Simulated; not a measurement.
# Thermal expansion of LiH

LiH, cubic, space group Fm3̄m (No. 225), with a = 3.909 Å. Computed with LDA phonons from the program in the quasi-harmonic approximation.

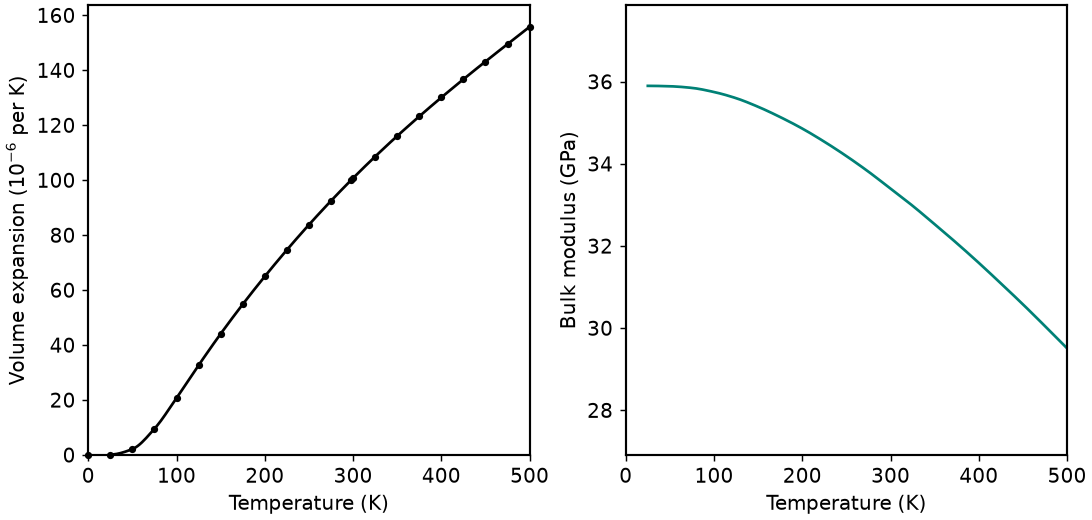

At 300 K the volume grows by 100.8 × 10⁻⁶ per kelvin, which is 33.6 × 10⁻⁶ for a length. The bulk modulus falls from 36 GPa near 0 K to 30 GPa at 500 K. The quasi-harmonic approximation behind this lets the phonons depend on the volume and on nothing else, which fails near melting.

Cost of the run (DFPT phonons and thermal expansion, LDA, LiH, 2 atoms, k-mesh 12×12×12, cutoff 487.2 eV, q-mesh 4×4×4): 1.8 min of wall time on 4 threads of Intel Xeon 6975P-C (Granite Rapids), shared host.
